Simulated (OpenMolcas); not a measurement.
Multiconfigurational calculation for Cu⁵⁺

- system: Cu⁵⁺.
- method: state-averaged MS-CASPT2, IPEA shift 0, imaginary shift 0.1 hartree, closed shells 3s 3p correlated, active space 6 electrons in the shell 3d, basis ANO-R3, X2C scalar Hamiltonian, spin-orbit coupling by RASSI with atomic mean-field integrals (OpenMolcas)

Results in brief:

| quantity | value |
| --- | --- |
| outcome | converged; degenerate states are split by up to 421 cm⁻¹ |
| lowest level | 3d⁶ ⁵D₄ |
| first excited level | 3d⁶ ⁵D₃, 1,148 cm⁻¹ (measured: 1,196) |
| energy of the lowest spin-free term | −1646.70344 hartree |
| energy of the lowest spin-orbit level | −1646.70902 hartree |
| CASPT2 correlation energy | −0.5492 hartree |
| largest spread among components of a term | 420.5 cm⁻¹ |
| lowest reference weight | 0.953 |
| hardware | 1 CPU thread, shared host |
| wall time | 52 s |

Remarks:

The components of ¹I, which symmetry makes degenerate, are split by 421 cm⁻¹ in CASPT2, and those of 9 more by over 50 cm⁻¹. This is an artefact; the levels of such states rest on averages and are uncertain by about as much. Caveats: levels of higher terms that fall inside the range are not drawn; only configurations of the active space are included.

The input:
```
&GATEWAY
Coord
1

Cu 0.0 0.0 0.0
Basis=ANO-R3
Group=XYZ
NoMove
AngMom=0.0 0.0 0.0
AMFI
&SEWARD
&RASSCF
FileOrb=start.orb
Symmetry=1
Spin=5
nActEl=6 0 0
Inactive=3 6
Ras2=5 0
CIRoot=5 5 1
SDav=5
CIMx=300
Iter=120 100
PrWF=0.3
OrbListing=Nothing
MaxOrb=0
Atom
>>> COPY $Project.JobIph JOB001
&RASSCF
FileOrb=start.orb
Symmetry=1
Spin=3
nActEl=6 0 0
Inactive=3 6
Ras2=5 0
CIRoot=45 45 1
SDav=45
CIMx=300
Iter=120 100
PrWF=0.3
OrbListing=Nothing
MaxOrb=0
Atom
>>> COPY $Project.JobIph JOB002
&RASSCF
FileOrb=start.orb
Symmetry=1
Spin=1
nActEl=6 0 0
Inactive=3 6
Ras2=5 0
CIRoot=50 50 1
SDav=50
CIMx=300
Iter=120 100
PrWF=0.3
OrbListing=Nothing
MaxOrb=0
Atom
>>> COPY $Project.JobIph JOB003
&RASSI
NrOfJobIphs=3 5 45 50
1 2 3 4 5
1 2 3 4 5 6 7 8 9 10 11 12 13 14 15 16 17 18 19 20 21 22 23 24 25 26 27
28 29 30 31 32 33 34 35 36 37 38 39 40 41 42 43 44 45
1 2 3 4 5 6 7 8 9 10 11 12 13 14 15 16 17 18 19 20 21 22 23 24 25 26 27
28 29 30 31 32 33 34 35 36 37 38 39 40 41 42 43 44 45 46 47 48 49 50
IphNames
JOB001
JOB002
JOB003
EJob
SpinOrbit
DIPRint=1.0
SOCoupling=1000.0
Subsets=2
MEES
Property=10
'ANGMOM' 1 'ANGMOM' 2 'ANGMOM' 3 'MLTPL  1' 1 'MLTPL  1' 2 'MLTPL  1' 3
'AMFI' 1 'AMFI' 2 'AMFI' 3 'MLTPL  2' 6
SOProperty=3
'ANGMOM' 1 'ANGMOM' 2 'ANGMOM' 3
>>> COPY JOB001 $Project.JobIph
&CASPT2
Multistate=5 1 2 3 4 5
Frozen=2 3
IPEA=0.0
Imaginary=0.1
MaxIter=60
WThr=0.0 0.3 0.05
PrWF=0.5
NoMix
>>> COPY JOB002 $Project.JobIph
&CASPT2
Multistate=45 1 2 3 4 5 6 7 8 9 10 11 12 13 14 15 16 17 18 19 20 21 22
23 24 25 26 27 28 29 30 31 32 33 34 35 36 37 38 39 40 41 42 43 44 45
Frozen=2 3
IPEA=0.0
Imaginary=0.1
MaxIter=60
WThr=0.0 0.3 0.05
PrWF=0.5
NoMix
>>> COPY JOB003 $Project.JobIph
&CASPT2
Multistate=50 1 2 3 4 5 6 7 8 9 10 11 12 13 14 15 16 17 18 19 20 21 22
23 24 25 26 27 28 29 30 31 32 33 34 35 36 37 38 39 40 41 42 43 44 45 46
47 48 49 50
Frozen=2 3
IPEA=0.0
Imaginary=0.1
MaxIter=60
WThr=0.0 0.3 0.05
PrWF=0.5
NoMix
```

The file start.orb holds starting orbitals from an earlier step. A driver script formed the levels outside the program, from RASSI's spin-orbit matrix and the CASPT2 energies (for multi-state variants, the effective Hamiltonian), averaged over the components of each term or state. The log and the time are those of the CASPT2 step.

Launched with:
```bash
OMP_NUM_THREADS=1 MOLCAS_MEM=1689 MOLCAS_PROJECT=a pymolcas a.inp > a.log  # once for each step of the input, in one work folder
```

Output (extracts):
```
--- CASPT2 ---
Orbital specifications:
      -----------------------

      Symmetry species                           1   2
                                                ag  au
      Frozen orbitals                            2   3
      Inactive orbitals                          1   3
      Active orbitals                            5   0
      Secondary orbitals                        42  41
      Deleted orbitals                           0   0
      Number of basis functions                 50  47
Type of calculation                        MS-CASPT2
      Fock operator                              state-specific
      IPEA shift                                 0.00
      Real shift                                 0.00
      Imaginary shift                            0.10
      The input orbitals will be transformed to quasi-canonical
Reference energy:       -1646.1542083444
      E2 (Non-variational):      -0.5492001825
      Shift correction:          -0.0000353398
      E2 (Variational):          -0.5492355223
      Total energy:           -1646.7034438666
      Residual norm:              0.0000002302
      Reference weight:           0.96370
      Contributions to the CASPT2 correlation energy
      Active & Virtual Only:         -0.1353300217
      One Inactive Excited:          -0.2871587212
      Two Inactive Excited:          -0.1267114395
Reference energy:       -1646.1542083444
      E2 (Non-variational):      -0.5491994729
      Shift correction:          -0.0000353272
      E2 (Variational):          -0.5492348001
      Total energy:           -1646.7034431445
      Residual norm:              0.0000002292
      Reference weight:           0.96370
      Contributions to the CASPT2 correlation energy
      Active & Virtual Only:         -0.1353293737
      One Inactive Excited:          -0.2871587725
      Two Inactive Excited:          -0.1267113267
::    CASPT2 Root  1     Total energy:  -1646.70344387
::    CASPT2 Root  2     Total energy:  -1646.70344314
::    CASPT2 Root  3     Total energy:  -1646.70344340
::    CASPT2 Root  4     Total energy:  -1646.70344396
::    CASPT2 Root  5     Total energy:  -1646.70344216
::    MS-CASPT2 Root  1     Total energy:  -1646.70344397
::    MS-CASPT2 Root  2     Total energy:  -1646.70344387
::    MS-CASPT2 Root  3     Total energy:  -1646.70344346
::    MS-CASPT2 Root  4     Total energy:  -1646.70344307
::    MS-CASPT2 Root  5     Total energy:  -1646.70344216
--- CASPT2 ---
Orbital specifications:
      -----------------------

      Symmetry species                           1   2
                                                ag  au
      Frozen orbitals                            2   3
      Inactive orbitals                          1   3
      Active orbitals                            5   0
      Secondary orbitals                        42  41
      Deleted orbitals                           0   0
      Number of basis functions                 50  47
Type of calculation                        MS-CASPT2
      Fock operator                              state-specific
      IPEA shift                                 0.00
      Real shift                                 0.00
      Imaginary shift                            0.10
      The input orbitals will be transformed to quasi-canonical
Reference energy:       -1646.0070221812
      E2 (Non-variational):      -0.5607744424
      Shift correction:          -0.0000357891
      E2 (Variational):          -0.5608102316
      Total energy:           -1646.5678324128
      Residual norm:              0.0000000811
      Reference weight:           0.96291
      Contributions to the CASPT2 correlation energy
      Active & Virtual Only:         -0.1394768245
      One Inactive Excited:          -0.3015711172
      Two Inactive Excited:          -0.1197265008
Reference energy:       -1646.0070221812
      E2 (Non-variational):      -0.5606859344
      Shift correction:          -0.0000357607
      E2 (Variational):          -0.5607216951
      Total energy:           -1646.5677438763
      Residual norm:              0.0000000831
      Reference weight:           0.96292
      Contributions to the CASPT2 correlation energy
      Active & Virtual Only:         -0.1394219900
      One Inactive Excited:          -0.3015210132
      Two Inactive Excited:          -0.1197429313
::    CASPT2 Root  1     Total energy:  -1646.56783241
::    CASPT2 Root  2     Total energy:  -1646.56774388
::    CASPT2 Root  3     Total energy:  -1646.56786142
::    CASPT2 Root  4     Total energy:  -1646.56786423
::    CASPT2 Root  5     Total energy:  -1646.56779840
::    CASPT2 Root  6     Total energy:  -1646.56782852
::    CASPT2 Root  7     Total energy:  -1646.56777596
::    CASPT2 Root  8     Total energy:  -1646.56774805
::    CASPT2 Root  9     Total energy:  -1646.56777990
::    CASPT2 Root 10     Total energy:  -1646.56773428
::    CASPT2 Root 11     Total energy:  -1646.56786201
::    CASPT2 Root 12     Total energy:  -1646.57143521
::    CASPT2 Root 13     Total energy:  -1646.57143521
::    CASPT2 Root 14     Total energy:  -1646.57143521
::    CASPT2 Root 15     Total energy:  -1646.55903470
::    CASPT2 Root 16     Total energy:  -1646.55903764
::    CASPT2 Root 17     Total energy:  -1646.55893283
::    CASPT2 Root 18     Total energy:  -1646.55915880
::    CASPT2 Root 19     Total energy:  -1646.55912094
::    CASPT2 Root 20     Total energy:  -1646.55919809
::    CASPT2 Root 21     Total energy:  -1646.55934529
::    CASPT2 Root 22     Total energy:  -1646.53801890
::    CASPT2 Root 23     Total energy:  -1646.53764093
::    CASPT2 Root 24     Total energy:  -1646.53759323
::    CASPT2 Root 25     Total energy:  -1646.53745698
::    CASPT2 Root 26     Total energy:  -1646.53738003
::    CASPT2 Root 27     Total energy:  -1646.53803280
::    CASPT2 Root 28     Total energy:  -1646.53756084
::    CASPT2 Root 29     Total energy:  -1646.53766201
::    CASPT2 Root 30     Total energy:  -1646.53747684
--- CASPT2 ---
Orbital specifications:
      -----------------------

      Symmetry species                           1   2
                                                ag  au
      Frozen orbitals                            2   3
      Inactive orbitals                          1   3
      Active orbitals                            5   0
      Secondary orbitals                        42  41
      Deleted orbitals                           0   0
      Number of basis functions                 50  47
Type of calculation                        MS-CASPT2
      Fock operator                              state-specific
      IPEA shift                                 0.00
      Real shift                                 0.00
      Imaginary shift                            0.10
      The input orbitals will be transformed to quasi-canonical
Reference energy:       -1645.9336144014
      E2 (Non-variational):      -0.5627336456
      Shift correction:          -0.0000346590
      E2 (Variational):          -0.5627683046
      Total energy:           -1646.4963827060
      Residual norm:              0.0000000580
      Reference weight:           0.96320
      Contributions to the CASPT2 correlation energy
      Active & Virtual Only:         -0.1405754968
      One Inactive Excited:          -0.3062257951
      Two Inactive Excited:          -0.1159323537
Reference energy:       -1645.9336144014
      E2 (Non-variational):      -0.5626805020
      Shift correction:          -0.0000347040
      E2 (Variational):          -0.5627152060
      Total energy:           -1646.4963296074
      Residual norm:              0.0000000608
      Reference weight:           0.96320
      Contributions to the CASPT2 correlation energy
      Active & Virtual Only:         -0.1405040568
      One Inactive Excited:          -0.3062003667
      Two Inactive Excited:          -0.1159760784
::    CASPT2 Root  1     Total energy:  -1646.49638271
::    CASPT2 Root  2     Total energy:  -1646.49632961
::    CASPT2 Root  3     Total energy:  -1646.49645765
::    CASPT2 Root  4     Total energy:  -1646.49632440
::    CASPT2 Root  5     Total energy:  -1646.49604743
::    CASPT2 Root  6     Total energy:  -1646.49676794
::    CASPT2 Root  7     Total energy:  -1646.49616094
::    CASPT2 Root  8     Total energy:  -1646.49629202
::    CASPT2 Root  9     Total energy:  -1646.49628163
::    CASPT2 Root 10     Total energy:  -1646.49749842
::    CASPT2 Root 11     Total energy:  -1646.49598443
::    CASPT2 Root 12     Total energy:  -1646.49625900
::    CASPT2 Root 13     Total energy:  -1646.49629234
::    CASPT2 Root 14     Total energy:  -1646.49251444
::    CASPT2 Root 15     Total energy:  -1646.49241459
::    CASPT2 Root 16     Total energy:  -1646.49238912
::    CASPT2 Root 17     Total energy:  -1646.49235143
::    CASPT2 Root 18     Total energy:  -1646.49201136
::    CASPT2 Root 19     Total energy:  -1646.49212533
::    CASPT2 Root 20     Total energy:  -1646.49185635
::    CASPT2 Root 21     Total energy:  -1646.49186844
::    CASPT2 Root 22     Total energy:  -1646.49241103
::    CASPT2 Root 23     Total energy:  -1646.46708020
::    CASPT2 Root 24     Total energy:  -1646.45856001
::    CASPT2 Root 25     Total energy:  -1646.45856512
::    CASPT2 Root 26     Total energy:  -1646.45855956
::    CASPT2 Root 27     Total energy:  -1646.45855949
::    CASPT2 Root 28     Total energy:  -1646.45855949
::    CASPT2 Root 29     Total energy:  -1646.41211937
::    CASPT2 Root 30     Total energy:  -1646.41275230
```

Spin-orbit levels, grouped by J and assigned (the lowest 15):

| Configuration | Level | E (cm⁻¹) | LS purity (%) | Landé g |
| --- | --- | --- | --- | --- |
| 3d⁶ | ⁵D₄ | 0 | 100 | 1.500 |
| 3d⁶ | ⁵D₃ | 1,148 | 100 | 1.500 |
| 3d⁶ | ⁵D₂ | 1,912 | 100 | 1.501 |
| 3d⁶ | ⁵D₁ | 2,398 | 99 | 1.501 |
| 3d⁶ | ⁵D₀ | 2,634 | 99 | – |
| 3d⁶ | ³P₂ | 28,550 | 99 | 1.499 |
| 3d⁶ | ³H₆ | 30,350 | 99 | 1.166 |
| 3d⁶ | ³H₅ | 30,830 | 96 | 1.041 |
| 3d⁶ | ³H₄ | 31,010 | 78 | 0.882 |
| 3d⁶ | ³P₁ | 31,880 | 99 | 1.498 |
| 3d⁶ | ³F₄ | 32,320 | 79 | 1.164 |
| 3d⁶ | ³F₃ | 32,770 | 95 | 1.069 |
| 3d⁶ | ³P₀ | 33,100 | 97 | – |
| 3d⁶ | ³F₂ | 33,190 | 99 | 0.668 |
| 3d⁶ | ³G₅ | 37,240 | 96 | 1.193 |

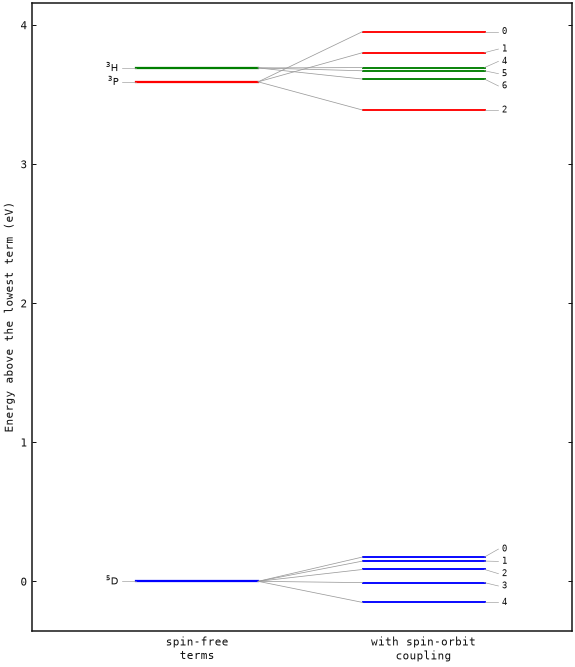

Fig. 1: Terms of Cu⁵⁺ without and with spin-orbit coupling; numbers at the right are J. ⁵D (at 0) splits over 0.327 eV into J = 4, 3, 2, 1, 0 from the bottom up (inverted); ³P (at 3.59 eV) splits over 0.564 eV into J = 2, 1, 0 from the bottom up (inverted); ³H (at 3.69 eV) splits over 0.0827 eV into J = 6, 5, 4 from the bottom up (inverted). The ground level lies 0.152 eV below the lowest term.

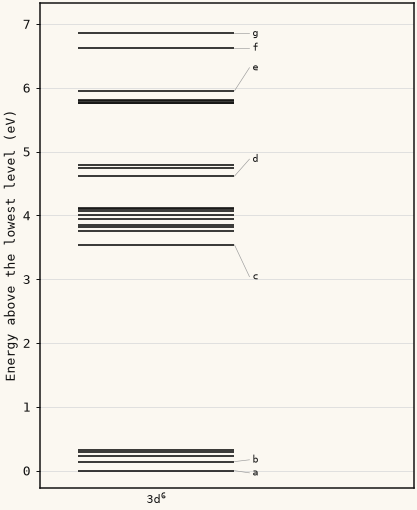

Fig. 2: The lowest computed levels of Cu⁵⁺ (copper, Z = 29), 7 of them lettered. a: 3d⁶ ⁵D₄ at 0; b: 3d⁶ ⁵D₃ at 0.142 eV; c: 3d⁶ ³P₂ at 3.54 eV; d: 3d⁶ ³G₅ at 4.62 eV; e: 3d⁶ ¹G₄ at 5.95 eV; f: 3d⁶ ¹S₀ at 6.63 eV; g: 3d⁶ ¹D₂ at 6.85 eV.
